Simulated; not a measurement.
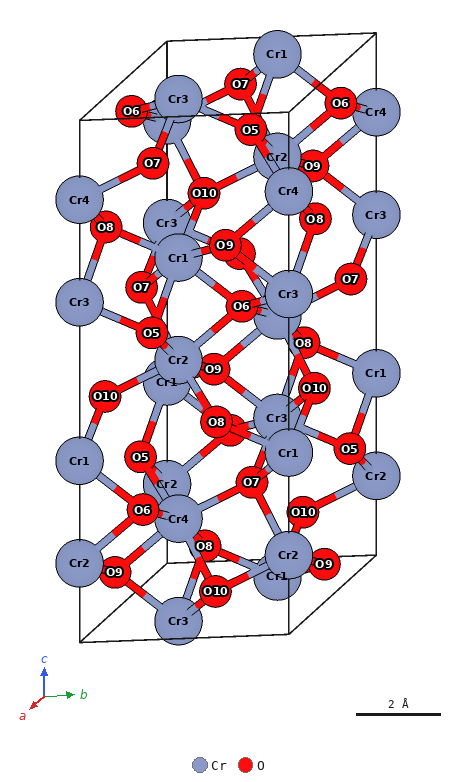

The input geometry (ball-and-stick view of the cell 3 times as large as that of the calculation, set on its symmetry axes, seen at an oblique angle; atoms are numbered from 1 in the order of the input).

## Cr2O3: single-point calculation

System: Cr2O3 (R-3c, 10 atoms in the cell).
Method: DFT PBE+U, scalar-relativistic, plane waves, PAW, Ueff = 3.7 eV on Cr d, spin-polarised.

The structure derives from an entry of the Crystallography Open Database. Figures and captions count atoms from 1; the log counts them from 0 in places.

The program's output
```
Cr: projections on atomic orbitals take those of the free atom [Ne] 3s2 3p6 3d5 4s1, of charge +0.00 (hamiltonian.pseudopotentials.projection_atoms); the dataset's partial waves leave at most 7.0e-7 of an orbital's norm unspanned inside its sphere
O: projections on atomic orbitals take those of the free atom [He] 2s2 2p4, of charge +0.00 (hamiltonian.pseudopotentials.projection_atoms); the dataset's partial waves leave at most 1.9e-8 of an orbital's norm unspanned inside its sphere
Engine: dft, x86_64-unknown-linux-gnu
Pseudopotentials: kind: paw
Pseudopotential: Cr, paw, valence charge 14, recommended cutoff 420 eV (normal), Cr.paw
Pseudopotential: O, paw, valence charge 6, recommended cutoff 420 eV (normal), O.paw
Functional definition: PBE
  parameter kappa = 0.804
  parameter beta = 0.06672455060314922
  exchange = pbe_x(kappa = kappa, mu = beta*pi^2/3)
  correlation = pbe_c(beta = beta)
Crystal: 10 atoms, lattice volume = 100.930 Å³
Basis set: ecut = 420 eV, 1935 PW (Γ), exchange–correlation on 80×80×80 points (8 copies of the dense FFT grid, shifted against one another)
Bands: 62, of which v1, the nominal top of the filled ones, is band 46 counted from 1 (45 counted from 0)
Symmetry: 6 space group operations
Space group: R3c (ITA 161), of the structure as read, at distance tolerance 4.7e-5 Å
Magnetic group: BNS 167.105 (UNI 1335), of the structure as read, at distance tolerance 4.7e-5 Å
k-points: 13 of 64 (time reversal used)
Non-local potential: Cr, projectors of the file, l = 0: 3, l = 1: 2, l = 2: 3, l = 3: 1
Non-local potential: O, projectors of the file, l = 0: 2, l = 1: 2, l = 2: 1
PAW form: soft (Blöchl's): semilocal exchange-correlation on the pseudo side does not see the compensation charge
PAW one-centre angular grid: Cr, 590 points (default); XC on 64 Gauss nodes
PAW one-centre angular grid: O, 110 points (default); XC on 64 Gauss nodes
Initial density: read from a saved state, or passed on in memory by an earlier SCF of this step, an earlier step, the calling program or the single point that the run made first
Starting moments: Σ|m| = 10.84 μB on 4 of 10 sites; this step starts from the density that it was given
Initial wavefunctions: pseudopotential atomic-orbital guess
Functional: x = pbe(κ = 0.804, μ = 0.2195149727645171), c = pbe(β = 0.06672455060314922)
iter 1 solved again at ethr=1.06e-7 eV; its pass at ethr=3.10e-3 eV (dr2=9.77e-5 eV) is discarded
SCF iter   1: F=—  HF=-16911.978120 eV  |F-HF|=—  |Δ(HF+E_count)|=         —  Δρ=5.49e-7 (↑5.47e-7 ↓5.49e-7)  dr2=6.89e-10  dr2_m=2.76e-11  M=0.000 μB ∫|m|=12.489 μB  β_m=0.30  ethr=1.06e-7  ⟨swp⟩=3.1  Hψ=9524  notcnv=0
eigensolver tolerance schedule: the retry pair's looser diagonalisation over-reported the residual by 141744.26 of it (diagonalisation noise at an unbounded share of the residual, at the tolerance the schedule requests for it); recorded, not acted on — ethr = c·dr2/N_el stays at c = 1.0e-1
preconditioner: auto → Resta (q_TF=auto, 2.686 Å⁻¹)  ε∞=7.9  [insulator: Δε(μ)=2.991 eV  Ē_g=10.920 eV  σ=0.050 eV  W_gap=1.00  n_scr=26 (ndim 8)  ℏωp=28.6 eV  f_vac=0.028  D(μ)=0.00/eV (n_scr^D=0)  ε∞_Penn≈7.9]
spin=Collinear: Resta preconditioning applied to the charge; magnetization (m = ρ↑ − ρ↓) channel mixes plain (no charge-response kernel on spin).
SCF iter   2: F=-16911.978120 eV  HF=-16911.978120 eV  |F-HF|=1.20e-10  |Δ(HF+E_count)|=   2.34e-7  Δρ=2.48e-7 (↑2.47e-7 ↓2.48e-7)  dr2=1.67e-10  dr2_m=2.17e-12  M=0.000 μB ∫|m|=12.489 μB  ethr=1.00e-12  ⟨swp⟩=7.8  Hψ=5191  notcnv=0
SCF 1 converged in 2 iterations: F = -16911.978120 eV  dr2 = 1.67e-10
  greatest PAW one-centre occupation: 1.000 electrons in one spin orbital (limit 2), on the Cr atom at site 3 (counted from 0), in its partial waves of l = 0
NSCF: frozen V_eff on 30 k-points
SCF converged after 2 iterations
Magnetization: 0.0000 μB (46.0000 up, 46.0000 down)
Absolute magnetization: 12.5158 μB (∫|ρ↑−ρ↓|, with the PAW one-centre terms)
Spin contamination: 6.0166 ħ² per cell (⟨S²⟩ above its minimum at these occupations)
Per-site moments (μB) at R_I (Å): [(2.4631108596860027, 0.8240240290481209), (-2.4631108441372427, 0.8240240267770038), (-2.463110844137243, 0.8240240267770043), (2.4631108596860076, 0.8240240290481212), (-1.7659521034329686e-10, 0.8240240267770043), (-1.7659510574764513e-10, 0.8240240267770043), (-1.7659454502798061e-10, 0.8240240267770043), (-1.765947956430598e-10, 0.8240240267770038), (-1.7659476189964945e-10, 0.824024026777004), (-1.7659460547930593e-10, 0.8240240267770039)]
Free energy (F): -16911.978120 eV
Harris-Foulkes:  -16911.978120 eV  (|F-HF|=1.20e-10)
Internal energy: -16911.978120 eV  (E = F + TS)
E sigma→0 (E₀):  -16911.978120 eV
Fermi energy:    11.811410 eV
--- Per-component energies (eV) ---
  E_band       = -948.570959
  E_kinetic    = 2406.828370
  E_local      = -8057.939572  (includes V_loc(G=0)·N_el)
  E_nonlocal   = 607.829142
  E_hartree    = 3273.240891
  E_xc         = -995.832000
  E_vxc        = -1269.925324  (∫ρ·V_xc dr)
  E_hubbard    = 7.866407  (on-site DFT+U / exact-exchange correction)
  E_vhub       = -16.102543  (the Hubbard potential's part of the band-sum identity)
  E_paw        = -5728.923099  (= ΣΔE_a)
  E_vpaw       = -1165.758286  (= ΣTr[D̂ρ^β])
  E_aug_tail   = 0.015913  (compensation charges beyond the density's cutoff)
  E_ewald      = -8425.064173
  E_smearing   = -0.000000  (= −TS)
  E_closure    = 0.000000  (closes the sum)
  Σ components = -16911.978120   (vs F -16911.978120, Δ=0.00e0)
--- Forces (eV/Å), atoms counted from 1 ---
  atom   1  Cr     0.00000000    -0.00000000    -0.00020749
  atom   2  Cr     0.00000000     0.00000000     0.00020743
  atom   3  Cr     0.00000000     0.00000000     0.00020743
  atom   4  Cr    -0.00000000    -0.00000000    -0.00020749
  atom   5  O      0.00013617     0.00000006     0.00000002
  atom   6  O     -0.00006813     0.00011790     0.00000002
  atom   7  O     -0.00006804    -0.00011795     0.00000002
  atom   8  O     -0.00013617     0.00000006     0.00000002
  atom   9  O      0.00006804    -0.00011795     0.00000002
  atom  10  O      0.00006813     0.00011790     0.00000002
  max |Σ_I F_I| component: 1.28e-8 eV/Å
--- Stress (GPa, compression-positive) ---
       -0.001138      -0.000000      -0.000000
       -0.000000      -0.001138      -0.000000
       -0.000000      -0.000000       0.007355
  P = ⅓ Tr σ = 0.0017 GPa (0.017 kbar)
--- Band table (eV; the first three rows and the last of 26) ---
  k-point 0 ↑: bands = ["-61.7317", "-61.7272", "-58.6795", "-58.6773", "-33.0702", "-33.0702", "-33.0594", "-33.0594", "-33.0592", "-33.0444", "-30.0830", "-30.0830", "-30.0716", "-30.0664", "-30.0664", "-30.0511", "-7.9089", "-6.3554", "-6.3276", "-6.3276", "-6.2423", "-6.2423", "4.4762", "5.1021", "5.1021", "5.6757", "5.9226", "5.9226", "6.3799", "6.8420", "6.8420", "7.2848", "7.2848", "7.6249", "8.4259", "8.4853", "8.4853", "8.5870", "8.7052", "8.7052", "9.6640", "9.6640", "9.9769", "9.9940", "10.0431", "10.0431", "13.4434", "13.4434", "14.8164", "14.8164", "14.9108", "14.9108", "15.0701", "15.0701", "15.2482", "15.6486", "16.1050", "16.1050", "16.6589", "16.7858", "16.7858", "20.2291"]
  k-point 1 ↑: bands = ["-61.7308", "-61.7264", "-58.6800", "-58.6776", "-33.0695", "-33.0690", "-33.0613", "-33.0611", "-33.0568", "-33.0465", "-30.0803", "-30.0801", "-30.0692", "-30.0686", "-30.0681", "-30.0539", "-7.6709", "-6.5317", "-6.3444", "-6.3338", "-6.2984", "-6.2745", "4.6357", "5.0949", "5.2730", "5.5987", "5.7724", "5.9885", "6.4282", "6.8841", "7.0213", "7.1052", "7.3375", "7.9289", "8.0468", "8.2343", "8.4372", "8.5964", "8.7973", "9.0019", "9.4107", "9.4227", "9.5793", "9.8654", "10.1510", "10.3156", "13.4968", "13.6665", "14.5590", "14.6327", "14.9080", "15.0049", "15.2405", "15.3214", "15.4971", "15.5780", "15.8788", "15.9137", "16.5114", "16.6281", "17.7433", "21.1508"]
  k-point 2 ↑: bands = ["-61.7276", "-61.7276", "-58.6793", "-58.6793", "-33.0658", "-33.0658", "-33.0655", "-33.0655", "-33.0516", "-33.0516", "-30.0748", "-30.0748", "-30.0738", "-30.0738", "-30.0609", "-30.0609", "-7.0924", "-7.0924", "-6.3529", "-6.3529", "-6.3075", "-6.3075", "4.8749", "4.8749", "5.6196", "5.6196", "6.1318", "6.1318", "6.3018", "6.3018", "7.2211", "7.2211", "7.4562", "7.4562", "8.0333", "8.0333", "8.3459", "8.3459", "9.0271", "9.0271", "9.3114", "9.3114", "9.8334", "9.8334", "10.1889", "10.1889", "13.9250", "13.9250", "14.2399", "14.2399", "15.1177", "15.1177", "15.3954", "15.3954", "15.4967", "15.4967", "15.9307", "15.9307", "16.1930", "16.1930", "19.8086", "19.8086"]
  k-point 12 ↓: bands = ["-61.7281", "-61.7281", "-58.6801", "-58.6801", "-33.0651", "-33.0651", "-33.0651", "-33.0651", "-33.0522", "-33.0522", "-30.0744", "-30.0744", "-30.0744", "-30.0744", "-30.0610", "-30.0610", "-7.1935", "-7.1935", "-6.2858", "-6.2858", "-6.2858", "-6.2858", "5.3984", "5.3984", "5.6362", "5.6362", "5.6362", "5.6362", "6.7542", "6.7542", "6.8592", "6.8592", "6.8592", "6.8592", "8.5374", "8.5374", "8.6439", "8.6439", "8.6439", "8.6439", "9.7214", "9.7214", "9.8280", "9.8280", "9.8280", "9.8280", "13.8935", "13.8935", "13.8935", "13.8935", "15.3731", "15.3731", "15.5329", "15.5329", "15.5329", "15.5329", "16.0532", "16.0532", "16.0532", "16.0532", "19.0607", "19.0607"]
Occupation matrices written to [file]
--- Löwdin populations: 10 sites ---
  site symbol       q [e]    m [muB]
     0     Cr     12.6890     2.9275
     1     Cr     12.6890    -2.9275
     2     Cr     12.6890    -2.9275
     3     Cr     12.6890     2.9275
     4      O      6.7939     0.0000
     5      O      6.7939     0.0000
     6      O      6.7939     0.0000
     7      O      6.7939     0.0000
     8      O      6.7939     0.0000
     9      O      6.7939     0.0000
  spilling = 0.005222 (of n_electrons = 92.000000)
--- Occupation matrices: 4 shells (run DFT+U table (all-electron-ortho-atomic); ε = 2.20e-4) ---
  Cr0 d_3D: site group C3 (3)
  Cr0 d_3D up     Tr n = 3.6111  λ = 0.332 0.332 0.982 0.983 0.983  [2× xz 0.33 E(1.00) | z2 1.00 A(1.00) | 2× x2-y2 0.33 E(1.00)]
  Cr0 d_3D dn     Tr n = 0.6909  λ = 0.073 0.073 0.086 0.230 0.230  [2× x2-y2 0.34 E(1.00) | z2 1.00 A(1.00) | 2× xz 0.34 E(1.00)]
  Cr1 d_3D: site group C3 (3)
  Cr1 d_3D up     Tr n = 0.6909  λ = 0.073 0.073 0.086 0.230 0.230  [2× x2-y2 0.34 E(1.00) | z2 1.00 A(1.00) | 2× xz 0.34 E(1.00)]
  Cr1 d_3D dn     Tr n = 3.6111  λ = 0.332 0.332 0.982 0.983 0.983  [2× xz 0.33 E(1.00) | z2 1.00 A(1.00) | 2× x2-y2 0.33 E(1.00)]
  Cr2 d_3D: site group C3 (3)
  Cr2 d_3D up     Tr n = 0.6909  λ = 0.073 0.073 0.086 0.230 0.230  [2× x2-y2 0.34 E(1.00) | z2 1.00 A(1.00) | 2× xz 0.34 E(1.00)]
  Cr2 d_3D dn     Tr n = 3.6111  λ = 0.332 0.332 0.982 0.983 0.983  [2× xz 0.33 E(1.00) | z2 1.00 A(1.00) | 2× x2-y2 0.33 E(1.00)]
  Cr3 d_3D: site group C3 (3)
  Cr3 d_3D up     Tr n = 3.6111  λ = 0.332 0.332 0.982 0.983 0.983  [2× xz 0.33 E(1.00) | z2 1.00 A(1.00) | 2× x2-y2 0.33 E(1.00)]
  Cr3 d_3D dn     Tr n = 0.6909  λ = 0.073 0.073 0.086 0.230 0.230  [2× x2-y2 0.34 E(1.00) | z2 1.00 A(1.00) | 2× xz 0.34 E(1.00)]
  Tr n, λ and their labels are of the run-group-symmetrised matrices; stabiliser: 12 of 24 elements of G0×{1,Θ} (closed), max defect 3.6e-8 at τ = 4.7e-5
```

File populations.tsv
```
# site	symbol	l	j	q_up	q_dn
# orbitals = lowdin
# n_electrons = 92.000000
# spilling = 0.005222
# projection_atom_Cr: [Ne] 3s2 3p6 3d5 4s1
# projection_atom_O: [He] 2s2 2p4
0	Cr	0_3S	-	0.995486	0.995982
0	Cr	0_4S	-	0.205239	0.196945
0	Cr	1_3P	-	2.995073	2.995636
0	Cr	2_3D	-	3.612474	0.692164
1	Cr	0_3S	-	0.995982	0.995486
1	Cr	0_4S	-	0.196945	0.205239
1	Cr	1_3P	-	2.995636	2.995073
1	Cr	2_3D	-	0.692164	3.612474
2	Cr	0_3S	-	0.995982	0.995486
2	Cr	0_4S	-	0.196945	0.205239
2	Cr	1_3P	-	2.995636	2.995073
2	Cr	2_3D	-	0.692164	3.612474
3	Cr	0_3S	-	0.995486	0.995982
3	Cr	0_4S	-	0.205239	0.196945
3	Cr	1_3P	-	2.995073	2.995636
3	Cr	2_3D	-	3.612474	0.692164
4	O	0_2S	-	0.877330	0.877330
4	O	1_2P	-	2.519636	2.519636
5	O	0_2S	-	0.877330	0.877330
5	O	1_2P	-	2.519636	2.519636
6	O	0_2S	-	0.877330	0.877330
6	O	1_2P	-	2.519636	2.519636
7	O	0_2S	-	0.877330	0.877330
7	O	1_2P	-	2.519636	2.519636
8	O	0_2S	-	0.877330	0.877330
8	O	1_2P	-	2.519636	2.519636
9	O	0_2S	-	0.877330	0.877330
9	O	1_2P	-	2.519636	2.519636
```

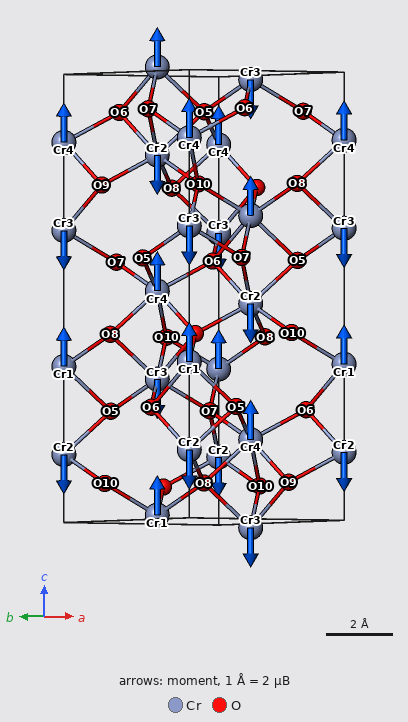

Magnetic moments of the sites as blue arrows (ball-and-stick view of the cell 3 times as large as that of the calculation, set on its symmetry axes, seen at an oblique angle; atoms are numbered from 1 in the order of the input); small moments hardly show. The run is collinear, so the axis drawn is arbitrary. Site moments: Cr1, Cr4 (2.46 μB); Cr2, Cr3 (−2.46 μB). They are counted near the atoms and needn't add up to the moment of the cell.

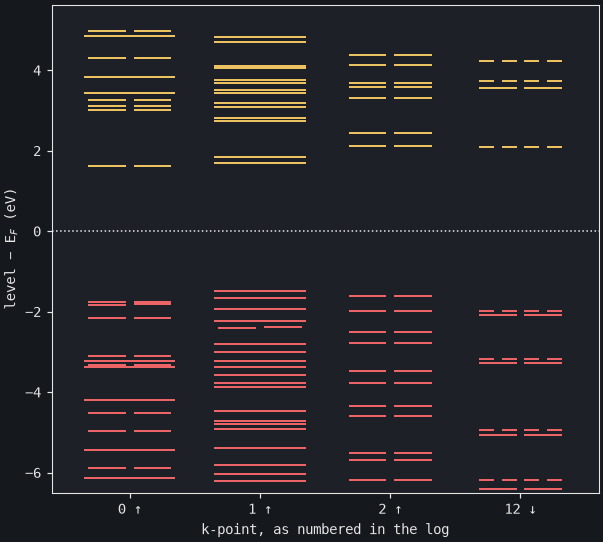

Kohn–Sham levels near the Fermi level (dotted) at the few k-points that the log prints; levels within 0.02 eV of each other stand side by side. Among these points the highest filled and lowest empty levels are 3.13 eV apart; the gap on the full mesh, 2.99 eV, has an edge at a point that isn't printed.

The run was set up as follows.

Input
```yaml
crystal:
  lattice:
    - [2.5208527792, 1.4554150307, 4.5849721297]
    - [-2.5208527792, 1.4554150307, 4.5849721297]
    - [0.0, -2.9108300614, 4.5849721297]
  atoms:
    - { symbol: Cr, position: [0.348194353, 0.348194353, 0.348194353], spin: 2.71 }
    - { symbol: Cr, position: [0.151805647, 0.151805647, 0.151805647], spin: -2.71 }
    - { symbol: Cr, position: [0.651805647, 0.651805647, 0.651805647], spin: -2.71 }
    - { symbol: Cr, position: [0.848194353, 0.848194353, 0.848194353], spin: 2.71 }
    - { symbol: O, position: [0.5531213384, 0.9468786606, 0.2500000009] }
    - { symbol: O, position: [0.2500000009, 0.5531213384, 0.9468786606] }
    - { symbol: O, position: [0.9468786606, 0.2500000009, 0.5531213384] }
    - { symbol: O, position: [0.4468786606, 0.0531213384, 0.7500000009] }
    - { symbol: O, position: [0.7500000009, 0.4468786606, 0.0531213384] }
    - { symbol: O, position: [0.0531213384, 0.7500000009, 0.4468786606] }
basis:
  ecutwfc: 420
  ecutrho_ratio: 4
kpoints:
  mp_grid: { grid: [4, 4, 4] }
hamiltonian:
  xc: pbe
  hubbard: { sites: [{ species: Cr, l: d, u_eff: 3.7 }] }
scf:
  occupations: { method: gaussian, width: 0.05 }
  lower_state_search: "off"
output:
  forces: true
  stress: true
  eigenvalues: true
  populations: true
  hubbard: { sites: [{ species: Cr, l: d }] }
  eigenstates:
    kpoints:
      - [0.0, 0.166667, -0.166667]
      - [0.008024124, 0.158642876, -0.166667]
      - [-0.008024124, 0.174691124, -0.166667]
      - [0.00463273, 0.17129973, -0.17593246]
      - [-0.00463273, 0.16203427, -0.15740154]
      - [0.01459442, 0.18126142, -0.15207258]
      - [-0.01459442, 0.15207258, -0.18126142]
      - [0.008949747, 0.164268923, -0.173218669]
      - [-0.008949747, 0.169065077, -0.160115331]
      - [0.015993725, 0.171312901, -0.156347187]
      - [-0.015993725, 0.162021099, -0.176986813]
      - [0.013595648, 0.180262648, -0.162898856]
      - [-0.013595648, 0.153071352, -0.170435144]
      - [0.01573353, 0.17313507, -0.163590324]
      - [-0.01573353, 0.16019893, -0.169743676]
      - [-0.020833, 0.385417, 0.385417]
      - [-0.012808876, 0.377392876, 0.385417]
      - [-0.028857124, 0.393441124, 0.385417]
      - [-0.01620027, 0.39004973, 0.37615154]
      - [-0.02546573, 0.38078427, 0.39468246]
      - [-0.00623858, 0.40001142, 0.40001142]
      - [-0.03542742, 0.37082258, 0.37082258]
      - [-0.011883253, 0.383018923, 0.378865331]
      - [-0.029782747, 0.387815077, 0.391968669]
      - [-0.004839275, 0.390062901, 0.395736813]
      - [-0.036826725, 0.380771099, 0.375097187]
      - [-0.007237352, 0.399012648, 0.389185144]
      - [-0.034428648, 0.371821352, 0.381648856]
      - [-0.00509947, 0.39188507, 0.388493676]
      - [-0.03656653, 0.37894893, 0.382340324]
    e_range: [-4.477128, 4.477128]
magnetization:
  spin_polarized: true
checkpoint:
  read: start.run
  write: ck
  compress: false
  write_wavefunctions: false
  write_every: 100000
```

Launched with:
```bash
dft run input.yaml --threads 4 --pin off --max-ram 10240MiB --backend cpu --events-out ev --progress --plain --runs-dir out
```

Results in brief

```csv
quantity,value
outcome,converged
space group (tolerance 0.01 Å),R-3c (167)
electrons treated,92
free energy,−16911.9781 eV
Fermi energy,11.811 eV
gap on the k-point mesh,2.99 eV
net moment of the cell,0.00 μB
integrated absolute moment,12.52 μB
pressure,0.00 GPa
largest force (length of the vector),under 0.001 eV/Å
hardware,"4 threads of Intel Xeon @ 2.70GHz, 189 GiB of memory available, shared host"
wall time,14 s (CPU time 51 s)
peak memory,0.77 GiB
```

Notes

The program warns: the state was not tested for a lower one.
